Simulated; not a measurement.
**CaF3: magnetic order and moments**

The task, for CaF3: find which magnetic order is lowest.

Computed with an electronic-structure code (DFT PBEsol, scalar-relativistic, plane waves, PAW, unless a step's input says otherwise).

1 further run of the same task is left out (it didn't finish). Runs told in other sessions of the task aren't counted.

### Step 1. Starting point

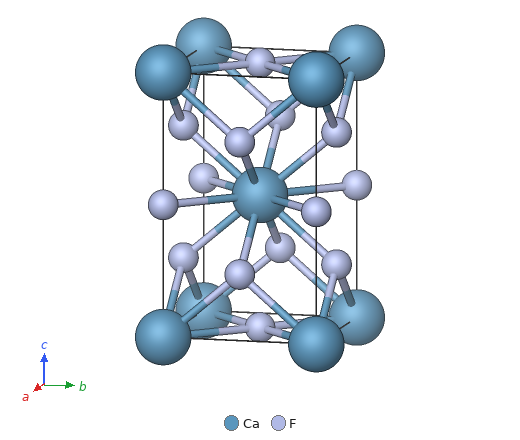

Start, viewed slightly off an axis; calcium blue, fluorine light blue. Atoms on the faces are drawn again on the opposite ones. The cell drawn here is the conventional one.

As a file:

```
CELL_PARAMETERS angstrom
-1.89941 1.89941 3.22268
1.89941 -1.89941 3.22268
1.89941 1.89941 -3.22268
ATOMIC_POSITIONS crystal
Ca 0.00000 0.00000 0.00000
F 0.75000 0.25000 0.50000
F 0.25000 0.75000 0.50000
F 0.50000 0.50000 0.00000
```

Source of the structure: the Materials Project (structure only). It is taken as it stands there.

### Step 2. The base run, which the others are set against

Input file input.yaml:

```yaml
crystal:
  lattice:
    - [-1.899407, 1.899407, 3.222683]
    - [1.899407, -1.899407, 3.222683]
    - [1.899407, 1.899407, -3.222683]
  atoms:
    - { symbol: Ca, position: [0.0, 0.0, 0.0] }
    - { symbol: F, position: [0.75, 0.25, 0.5], spin: 0.27 }
    - { symbol: F, position: [0.25, 0.75, 0.5], spin: 0.27 }
    - { symbol: F, position: [0.5, 0.5, 0.0], spin: 0.58 }
basis:
  ecutwfc: 420
kpoints:
  mp_grid: { grid: [16, 16, 16] }
hamiltonian:
  xc: pbesol
scf:
  occupations: { method: gaussian, width: 0.1 }
output:
  forces: true
  stress: true
  eigenvalues: true
  populations: true
magnetization:
  spin_polarized: true
```

Its results, from an earlier run: -1049.3690 eV/atom at zero smearing, pressure -3.58 GPa, largest force 0.000 eV/Å, no gap on the mesh, site moments F +0.24 (×2), F +0.53 μB, in 13 SCF cycles and 2 min.

### Step 3. Relaxing from the start: no spin polarisation

Input file input.yaml:

```yaml
crystal:
  lattice:
    - [-1.899407, 1.899407, 3.222683]
    - [1.899407, -1.899407, 3.222683]
    - [1.899407, 1.899407, -3.222683]
  atoms:
    - { symbol: Ca, position: [0.0, 0.0, 0.0] }
    - { symbol: F, position: [0.75, 0.25, 0.5] }
    - { symbol: F, position: [0.25, 0.75, 0.5] }
    - { symbol: F, position: [0.5, 0.5, 0.0] }
basis:
  ecutwfc: 420
kpoints:
  mp_grid: { grid: [16, 16, 16] }
hamiltonian:
  xc: pbesol
scf:
  occupations: { method: gaussian, width: 0.1 }
  lower_state_search: "off"
output:
  forces: true
  stress: true
  eigenvalues: true
relax:
  adjacent_minimum: "off"
  f_tol: 0.01
  max_steps: 60
  cell: { stress_tol: 0.05 }
```

Started as:

```bash
dft run input.yaml --threads 1 --pin off --max-ram 2560MiB --backend cpu --events-out ev --progress --plain --runs-dir out
```

The log of the run:

```text
Warning: RAYON_NUM_THREADS=1 ignored (pool sized by the plan → 1); use --threads N
Engine: dft, x86_64-unknown-linux-gnu
Pseudopotentials: kind: paw
Pseudopotential: Ca, paw, valence charge 10, recommended cutoff 420 eV (normal), Ca.paw
Pseudopotential: F, paw, valence charge 7, recommended cutoff 420 eV (normal), F.paw
Functional definition: PBEsol
  exchange = pbesol_x
  correlation = pbesol_c
Crystal: 4 atoms, lattice volume = 46.506 Å³
Basis set: ecut = 420 eV, 911 PW (Γ), exchange–correlation on 60×60×60 points (8 copies of the dense FFT grid, shifted against one another)
Bands: 20, of which v1, the nominal top of the filled ones, is band 16 counted from 1 (15 counted from 0)
Symmetry: 16 space group operations
Space group: I4/mmm (ITA 139), of the structure as read, at distance tolerance 3.6e-5 Å
k-points: 349 of 4096
Non-local potential: Ca, projectors of the file, l = 0: 3, l = 1: 2, l = 2: 2
Non-local potential: F, projectors of the file, l = 0: 2, l = 1: 2, l = 2: 1
PAW form: soft (Blöchl's): semilocal exchange-correlation on the pseudo side does not see the compensation charge
PAW frozen core: Ca, regenerated for the run's functional, and the local potential with it (the file was generated under x = pbe(κ = 0.804, μ = 0.2195149727645171), c = pbe(β = 0.06672455060314922))
PAW frozen core: F, regenerated for the run's functional, and the local potential with it (the file was generated under x = pbe(κ = 0.804, μ = 0.2195149727645171), c = pbe(β = 0.06672455060314922))
PAW one-centre angular grid: Ca, 110 points (default); XC on 64 Gauss nodes
PAW one-centre angular grid: F, 110 points (default); XC on 64 Gauss nodes
Initial density: superposition of atomic densities (neutral atoms: chi_scale 0, normalization atom), corrected by the library's trained network
Initial wavefunctions: pseudopotential atomic-orbital guess
Functional: x = pbesol(κ = 0.804, μ = 0.12345679012345678), c = pbesol(β = 0.046)
SCF iter   1: F=—  HF=-4197.356197 eV  |F-HF|=—  |Δ(HF+E_count)|=         —  Δρ=2.27e-2  dr2=1.71e-1  ethr=1.77e-3  ⟨swp⟩=7.1  Hψ=37646  notcnv=0
preconditioner: auto → Kerker (q_TF=auto, 2.550 Å⁻¹)  [metal: Δε(μ)=0.000 eV  Ē_g=16.794 eV  σ=0.100 eV  W_gap=0.00  n_scr=14 (ndim 8)  ℏωp=29.3 eV  f_vac=0.000  D(μ)=11.83/eV (n_scr^D=246)]
SCF iter   2: F=—  HF=-4197.329232 eV  |F-HF|=—  |Δ(HF+E_count)|=   2.70e-2  Δρ=8.10e-3  dr2=2.94e-2  ethr=5.51e-4  ⟨swp⟩=1.3  Hψ=9957  notcnv=0
SCF iter   3: F=—  HF=-4197.325411 eV  |F-HF|=—  |Δ(HF+E_count)|=   3.82e-3  Δρ=2.09e-3  dr2=1.69e-3  ethr=9.48e-5  ⟨swp⟩=1.0  Hψ=6987  notcnv=0
SCF iter   4: F=—  HF=-4197.325275 eV  |F-HF|=—  |Δ(HF+E_count)|=   1.37e-4  Δρ=9.58e-4  dr2=2.72e-4  ethr=5.45e-6  ⟨swp⟩=1.0  Hψ=6980  notcnv=0
SCF iter   5: F=—  HF=-4197.325238 eV  |F-HF|=—  |Δ(HF+E_count)|=   3.70e-5  Δρ=3.62e-4  dr2=4.31e-5  ethr=8.77e-7  ⟨swp⟩=1.0  Hψ=7067  notcnv=0
SCF iter   6: F=—  HF=-4197.325243 eV  |F-HF|=—  |Δ(HF+E_count)|=   4.84e-6  Δρ=1.36e-4  dr2=7.62e-6  ethr=1.39e-7  ⟨swp⟩=1.0  Hψ=6980  notcnv=0
SCF iter   7: F=—  HF=-4197.325244 eV  |F-HF|=—  |Δ(HF+E_count)|=   1.21e-6  Δρ=3.97e-5  dr2=6.65e-7  ethr=2.46e-8  ⟨swp⟩=2.0  Hψ=12034  notcnv=0
SCF iter   8: F=-4197.325244 eV  HF=-4197.325244 eV  |F-HF|=7.58e-9  |Δ(HF+E_count)|=   6.32e-8  Δρ=8.40e-6  dr2=2.98e-8  ethr=3.23e-10  ⟨swp⟩=5.0  Hψ=31903  notcnv=0
SCF 1 converged in 8 iterations: F = -4197.325244 eV  dr2 = 2.98e-8
relax step   1: F+E_penalty+E_count = -4197.32524387 eV  Δ(F+E_penalty+E_count) = +0.000e0 eV  max|allowed force component| = 2.168e-18 eV/Å  Δτ_max = 0.0000 Å  P = -3.598 GPa  Ω = 46.506 Å³  (8 SCF iters, dr2 threshold 1.00e-7 eV, accepted)
Crystal: 4 atoms, lattice volume = 44.621 Å³
Basis set: ecut = 420 eV, 863 PW (Γ), exchange–correlation on 60×60×60 points (8 copies of the dense FFT grid, shifted against one another)
Initial density: handed on by an earlier stage of this run
Initial wavefunctions: those handed on with the density
iter 1 solved again at ethr=1.34e-4 eV; its pass at ethr=3.10e-3 eV (dr2=4.15e-2 eV) is discarded
SCF iter   1: F=—  HF=-4197.366897 eV  |F-HF|=—  |Δ(HF+E_count)|=         —  Δρ=9.96e-3  dr2=4.16e-2  ethr=1.34e-4  ⟨swp⟩=1.0  Hψ=37620  notcnv=0
preconditioner: auto → Kerker (q_TF=auto, 2.568 Å⁻¹)  [metal: Δε(μ)=0.001 eV  Ē_g=17.040 eV  σ=0.100 eV  W_gap=0.00  n_scr=14 (ndim 8)  ℏωp=29.9 eV  f_vac=0.000  D(μ)=12.08/eV (n_scr^D=270)]
SCF iter   2: F=—  HF=-4197.362150 eV  |F-HF|=—  |Δ(HF+E_count)|=   4.75e-3  Δρ=4.04e-3  dr2=7.98e-3  ethr=1.34e-4  ⟨swp⟩=1.0  Hψ=6980  notcnv=0
SCF iter   3: F=—  HF=-4197.360444 eV  |F-HF|=—  |Δ(HF+E_count)|=   1.71e-3  Δρ=1.91e-3  dr2=2.67e-3  ethr=2.57e-5  ⟨swp⟩=1.0  Hψ=6980  notcnv=0
SCF iter   4: F=—  HF=-4197.359700 eV  |F-HF|=—  |Δ(HF+E_count)|=   7.44e-4  Δρ=6.22e-4  dr2=1.71e-4  ethr=8.61e-6  ⟨swp⟩=1.1  Hψ=7651  notcnv=0
SCF iter   5: F=—  HF=-4197.359666 eV  |F-HF|=—  |Δ(HF+E_count)|=   3.40e-5  Δρ=2.12e-4  dr2=1.16e-5  ethr=5.53e-7  ⟨swp⟩=2.7  Hψ=12362  notcnv=0
SCF iter   6: F=—  HF=-4197.359668 eV  |F-HF|=—  |Δ(HF+E_count)|=   1.41e-6  Δρ=7.43e-5  dr2=1.99e-6  ethr=3.75e-8  ⟨swp⟩=2.5  Hψ=12212  notcnv=0
SCF iter   7: F=-4197.359668 eV  HF=-4197.359668 eV  |F-HF|=6.07e-8  |Δ(HF+E_count)|=   1.41e-7  Δρ=1.81e-5  dr2=1.29e-7  ethr=1.29e-9  ⟨swp⟩=5.0  Hψ=28563  notcnv=0
SCF 2 converged in 7 iterations: F = -4197.359668 eV  dr2 = 1.29e-7
relax step   2: F+E_penalty+E_count = -4197.35966759 eV  Δ(F+E_penalty+E_count) = -3.442e-2 eV  max|allowed force component| = 3.903e-18 eV/Å  Δτ_max = 0.0000 Å  P = -0.044 GPa  Ω = 44.621 Å³  energy of the carried Pulay correction = +1.061e-2 eV  (7 SCF iters, dr2 threshold 4.00e-7 eV, accepted)
Crystal: 4 atoms, lattice volume = 44.571 Å³
Basis set: ecut = 420 eV, 855 PW (Γ), exchange–correlation on 60×60×60 points (8 copies of the dense FFT grid, shifted against one another)
iter 1 solved again at ethr=5.91e-6 eV; its pass at ethr=3.10e-3 eV (dr2=1.83e-3 eV) is discarded
SCF iter   1: F=—  HF=-4197.360795 eV  |F-HF|=—  |Δ(HF+E_count)|=         —  Δρ=1.97e-3  dr2=1.68e-3  ethr=5.91e-6  ⟨swp⟩=2.2  Hψ=36001  notcnv=0
preconditioner: auto → Kerker (q_TF=auto, 2.568 Å⁻¹)  [metal: Δε(μ)=0.001 eV  Ē_g=17.175 eV  σ=0.100 eV  W_gap=0.00  n_scr=14 (ndim 8)  ℏωp=30.0 eV  f_vac=0.000  D(μ)=12.29/eV (n_scr^D=270)]
SCF iter   2: F=—  HF=-4197.360671 eV  |F-HF|=—  |Δ(HF+E_count)|=   1.24e-4  Δρ=8.21e-4  dr2=3.36e-4  ethr=5.42e-6  ⟨swp⟩=1.0  Hψ=6980  notcnv=0
SCF iter   3: F=—  HF=-4197.360630 eV  |F-HF|=—  |Δ(HF+E_count)|=   4.02e-5  Δρ=3.87e-4  dr2=6.86e-5  ethr=1.08e-6  ⟨swp⟩=1.0  Hψ=6980  notcnv=0
SCF iter   4: F=—  HF=-4197.360622 eV  |F-HF|=—  |Δ(HF+E_count)|=   8.47e-6  Δρ=1.07e-4  dr2=3.89e-6  ethr=2.21e-7  ⟨swp⟩=1.0  Hψ=6980  notcnv=0
iter 5 did not close the SCF: its close was put off for the readings that it lacked (scf_convergence_deferred on its scf_iter line)
SCF iter   5: F=-4197.360621 eV  HF=-4197.360621 eV  |F-HF|=8.29e-8  |Δ(HF+E_count)|=   9.44e-7  Δρ=3.08e-5  dr2=2.40e-7  ethr=1.25e-8  ⟨swp⟩=2.0  Hψ=11873  notcnv=0
SCF iter   6: F=-4197.360621 eV  HF=-4197.360621 eV  |F-HF|=1.10e-8  |Δ(HF+E_count)|=   1.06e-7  Δρ=9.64e-6  dr2=2.42e-8  ethr=7.74e-10  ⟨swp⟩=2.0  Hψ=24076  notcnv=0
SCF 3 converged in 6 iterations: F = -4197.360621 eV  dr2 = 2.42e-8
relax step   3: F+E_penalty+E_count = -4197.36062107 eV  Δ(F+E_penalty+E_count) = -9.535e-4 eV  max|allowed force component| = 3.903e-18 eV/Å  Δτ_max = 0.0000 Å  P = +0.084 GPa  Ω = 44.571 Å³  energy of the carried Pulay correction = +1.083e-2 eV  (6 SCF iters, dr2 threshold 4.00e-7 eV, accepted)
[... 13 lines left out ...]
relax step   4: F+E_penalty+E_count = -4197.36094041 eV  Δ(F+E_penalty+E_count) = -3.193e-4 eV  max|allowed force component| = 2.168e-18 eV/Å  Δτ_max = 0.0000 Å  P = +0.044 GPa  Ω = 44.615 Å³  energy of the carried Pulay correction = +1.040e-2 eV  (7 SCF iters, dr2 threshold 1.34e-7 eV, accepted)
[... 11 lines left out ...]
relax step   5: F+E_penalty+E_count = -4197.35392174 eV  Δ(F+E_penalty+E_count) = +7.019e-3 eV  max|allowed force component| = 2.168e-18 eV/Å  Δτ_max = 0.0000 Å  P = -0.322 GPa  Ω = 44.615 Å³  stress off target by 5.04e-1 GPa  SCF on the basis re-selected at this cell (its energy is not comparable with the rows above)  (7 SCF iters)
[... 12 lines left out ...]
relax step   6: F+E_penalty+E_count = -4197.35500260 eV  Δ(F+E_penalty+E_count) = -1.081e-3 eV  max|allowed force component| = 2.602e-18 eV/Å  Δτ_max = 0.0000 Å  P = +0.005 GPa  Ω = 44.474 Å³  energy of the carried Pulay correction = +7.286e-4 eV  (6 SCF iters, dr2 threshold 4.00e-7 eV, accepted)
[... 11 lines left out ...]
relax step   7: F+E_penalty+E_count = -4197.35440531 eV  Δ(F+E_penalty+E_count) = +5.973e-4 eV  max|allowed force component| = 3.036e-18 eV/Å  Δτ_max = 0.0000 Å  P = -0.014 GPa  Ω = 44.474 Å³  stress off target by 7.72e-2 GPa  SCF on the basis re-selected at this cell (its energy is not comparable with the rows above)  (7 SCF iters)
[... 11 lines left out ...]
relax step   8: F+E_penalty+E_count = -4197.35443306 eV  Δ(F+E_penalty+E_count) = -2.776e-5 eV  max|allowed force component| = 3.036e-18 eV/Å  Δτ_max = 0.0000 Å  P = +0.003 GPa  Ω = 44.470 Å³  energy of the carried Pulay correction = +1.684e-6 eV  (6 SCF iters, dr2 threshold 1.49e-8 eV, accepted)
iter 1 solved again at ethr=6.88e-7 eV; its pass at ethr=3.10e-3 eV (dr2=2.13e-4 eV) is discarded
SCF iter   1: F=—  HF=-4197.354420 eV  |F-HF|=—  |Δ(HF+E_count)|=         —  Δρ=1.86e-5  dr2=1.99e-8  ethr=6.88e-7  ⟨swp⟩=2.6  Hψ=54971  notcnv=0
eigensolver tolerance schedule: the retry pair's looser diagonalisation over-reported the residual by 10707.13 of it (diagonalisation noise at an unbounded share of the residual, at the tolerance the schedule requests for it); recorded, not acted on — ethr = c·dr2/N_el stays at c = 1.0e-1
preconditioner: auto → Kerker (q_TF=auto, 2.569 Å⁻¹)  [metal: Δε(μ)=0.000 eV  Ē_g=17.222 eV  σ=0.100 eV  W_gap=0.00  n_scr=14 (ndim 8)  ℏωp=30.0 eV  f_vac=0.000  D(μ)=12.62/eV (n_scr^D=282)]
SCF iter   2: F=—  HF=-4197.354421 eV  |F-HF|=—  |Δ(HF+E_count)|=   1.17e-6  Δρ=9.93e-6  dr2=8.12e-9  ethr=6.42e-11  ⟨swp⟩=2.9  Hψ=14181  notcnv=0
SCF iter   3: F=—  HF=-4197.354421 eV  |F-HF|=—  |Δ(HF+E_count)|=   1.29e-8  Δρ=3.82e-6  dr2=1.42e-9  ethr=2.62e-11  ⟨swp⟩=2.0  Hψ=11334  notcnv=0
SCF iter   4: F=—  HF=-4197.354421 eV  |F-HF|=—  |Δ(HF+E_count)|=   3.19e-9  Δρ=6.21e-7  dr2=1.82e-10  ethr=4.59e-12  ⟨swp⟩=2.6  Hψ=11758  notcnv=0
iter 5 did not close the SCF: its close was put off for the readings that it lacked (scf_convergence_deferred on its scf_iter line)
SCF iter   5: F=-4197.354421 eV  HF=-4197.354421 eV  |F-HF|=0.00e0  |Δ(HF+E_count)|=  1.64e-11  Δρ=2.32e-7  dr2=2.40e-11  ethr=1.00e-12  ⟨swp⟩=1.0  Hψ=6980  notcnv=0
SCF iter   6: F=-4197.354421 eV  HF=-4197.354421 eV  |F-HF|=1.82e-12  |Δ(HF+E_count)|=  4.55e-12  Δρ=1.46e-7  dr2=5.49e-12  ethr=1.00e-12  ⟨swp⟩=2.4  Hψ=20970  notcnv=0
SCF 9 converged in 6 iterations: F = -4197.354421 eV  dr2 = 5.49e-12
relax step   9: F+E_penalty+E_count = -4197.35442126 eV  Δ(F+E_penalty+E_count) = +1.181e-5 eV  max|allowed force component| = 2.168e-18 eV/Å  Δτ_max = 0.0000 Å  P = +0.003 GPa  Ω = 44.470 Å³  stress off target by 3.24e-2 GPa  SCF on the basis re-selected at this cell (its energy is not comparable with the rows above)  (6 SCF iters)
basis re-selected at this cell: Δ(F+E_penalty+E_count) = +1.181e-5 eV, ΔP = -0.000 GPa vs the last step (what re-selecting the basis moved, of the pressure what is left beyond the Pulay correction that the steps carried, after the strain that the cell walked since its last selection, with what the two solves' SCF thresholds leave and, on support functions, any second-order correction that the steps lacked; it is no measure of the basis error at this ecutwfc). This SCF's stress stands 3.24e-2 GPa from its target on what of the cell is left free (relax.cell.stress_tol is 5.00e-2 GPa) and its largest allowed force component is 2.17e-18 eV/Å (relax.f_tol is 1.00e-2 eV/Å): within both
SCF converged after 6 iterations
Free energy (F): -4197.354421 eV
Harris-Foulkes:  -4197.354421 eV  (|F-HF|=1.82e-12)
Internal energy: -4197.291323 eV  (E = F + TS)
E sigma→0 (E₀):  -4197.322872 eV
Entropy (-TS):   -0.063098 eV (-15.774 meV/atom)
Fermi energy:    4.103893 eV
--- Per-component energies (eV) ---
  E_band       = -193.133707
  E_kinetic    = 891.804073
  E_local      = -1999.614925  (includes V_loc(G=0)·N_el)
  E_nonlocal   = 286.343622
  E_hartree    = 680.858955
  E_xc         = -370.747205
  E_vxc        = -473.291056  (∫ρ·V_xc dr)
  E_paw        = -1416.030916  (= ΣΔE_a)
  E_vpaw       = -260.099356  (= ΣTr[D̂ρ^β])
  E_aug_tail   = 0.005952  (compensation charges beyond the density's cutoff)
  E_ewald      = -2270.157003
  E_core_change = 0.246122  (= ΣΔE_core)
  E_smearing   = -0.063098  (= −TS)
  E_closure    = -0.000000  (closes the sum)
  Σ components = -4197.354421   (vs F -4197.354421, Δ=0.00e0)
--- Forces (eV/Å), atoms counted from 1 ---
  atom   1  Ca     0.00000000     0.00000000     0.00000000
  atom   2  F      0.00000000     0.00000000     0.00000000
  atom   3  F      0.00000000    -0.00000000     0.00000000
  atom   4  F     -0.00000000     0.00000000     0.00000000
  max |Σ_I F_I| component: 5.20e-18 eV/Å
--- Stress (GPa, compression-positive) ---
        0.021354       0.000000       0.000000
        0.000000       0.021354       0.000000
        0.000000       0.000000      -0.032437
  P = ⅓ Tr σ = 0.0034 GPa (0.034 kbar)
--- Band table (eV; the first three rows and the last of 349) ---
  k-point 0: bands = ["-32.1713", "-16.7070", "-15.3486", "-14.9861", "-13.1981", "-13.1924", "-13.1924", "1.7020", "1.7020", "1.7762", "1.9731", "2.3556", "2.3556", "4.0462", "4.1137", "4.1137", "12.3408", "13.0158", "13.1968", "14.0414"]
  k-point 1: bands = ["-32.1700", "-16.7024", "-15.3618", "-14.9987", "-13.2000", "-13.1972", "-13.1736", "1.4735", "1.7718", "1.8249", "2.0261", "2.3220", "2.5326", "4.0133", "4.0357", "4.1100", "12.4107", "13.0771", "13.3401", "14.0523"]
  k-point 2: bands = ["-32.1662", "-16.6858", "-15.3989", "-15.0376", "-13.2109", "-13.2055", "-13.1219", "1.2523", "1.6097", "1.9763", "2.2359", "2.3055", "2.8281", "3.7422", "4.0085", "4.0996", "12.5809", "13.2373", "13.7633", "14.0845"]
  k-point 348: bands = ["-32.1477", "-16.4263", "-15.7539", "-15.4707", "-13.2474", "-13.2474", "-12.6494", "1.2038", "1.2038", "1.7417", "2.8443", "3.2473", "3.5126", "3.5126", "3.9247", "3.9247", "12.3588", "12.7555", "13.5285", "14.0651"]
--- Relaxed structure (6 steps of the walk, 6 accepted, 3 SCFs on fresh bases) ---
  F+E_penalty+E_count = -4197.35442126 eV   max|allowed force component| = 2.168e-18 eV/Å   (the final SCF, on the basis selected at the relaxed cell)
  cell:  # Å, volume = 44.4703 Å³
    - [-1.9008729117867889, 1.9008729117867889, 3.0768324318285423]
    - [1.9008729117867889, -1.9008729117867889, 3.0768324318285423]
    - [1.9008729117867889, 1.9008729117867889, -3.0768324318285423]
  atoms:
    - { symbol: Ca, position: [4.647303232043756e-36, 8.880404068054389e-36, 8.39193674507371e-36] }
    - { symbol: F, position: [0.75, 0.25, 0.5] }
    - { symbol: F, position: [0.25, 0.75, 0.5] }
    - { symbol: F, position: [0.5, 0.5, 1.3093567674019497e-35] }
```

It took 5 min on 1 thread of Intel Xeon at 2.50GHz (Skylake/Cascade Lake), shared host; peak memory 0.56 GiB.

The steps of the relaxation:

| step | energy from step 1 (eV/cell) | largest force component (eV/Å) | pressure (GPa) | volume (Å³) |
| --- | --- | --- | --- | --- |
| 1 | 0.0000 | 0.0000 | -3.60 | 46.51 |
| 2 | -0.0344 | 0.0000 | -0.04 | 44.62 |
| 3 | -0.0354 | 0.0000 | 0.08 | 44.57 |
| 4 | -0.0357 | 0.0000 | 0.04 | 44.61 |
| 5 | -0.0287 | 0.0000 | -0.32 | 44.61 |
| 6 | -0.0298 | 0.0000 | 0.00 | 44.47 |
| 7 | -0.0292 | 0.0000 | -0.01 | 44.47 |
| 8 | -0.0292 | 0.0000 | 0.00 | 44.47 |
| 9 | -0.0292 | 0.0000 | 0.00 | 44.47 |

Step 1 is the start. Steps 5, 7, 9 each repeat the geometry before them on a plane-wave basis chosen anew, so the energy can jump there without any move.

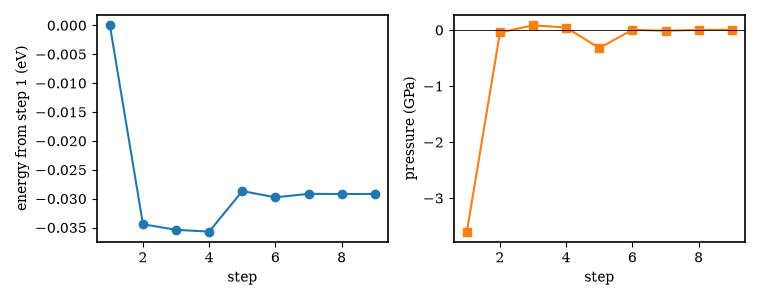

Energy and pressure along the relaxation.

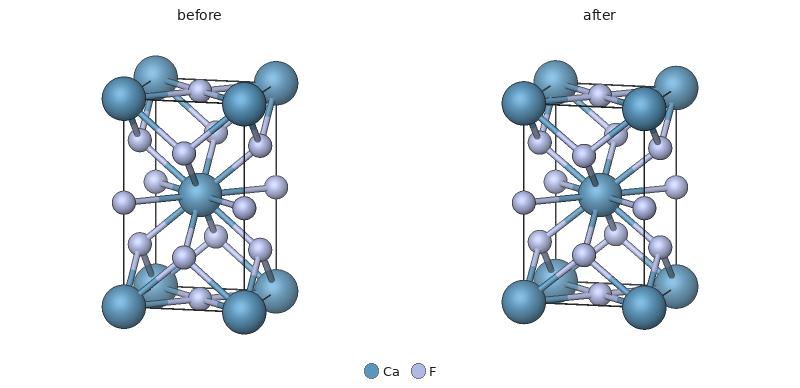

Before and after, at one scale.

Lengths and angles in the start's conventional setting:

|  | before | after | change |
| --- | --- | --- | --- |
| a (Å) | 3.799 | 3.802 | +0.1 % |
| b (Å) | 3.799 | 3.802 | +0.1 % |
| c (Å) | 6.445 | 6.154 | -4.5 % |
| volume (Å³/atom) | 11.63 | 11.12 | -4.4 % |
| shortest distance (Å) | 2.491 | 2.445 | -1.8 % |
| space group (0.01 Å) | I4/mmm | I4/mmm | same |

The run keeps the 16 symmetry operations of the start, so it could not have lowered the symmetry.

This run gives -1049.3307 eV/atom at zero smearing, volume 11.12 Å³/atom and no gap on the mesh.

(Continued in part 2 of 2.)
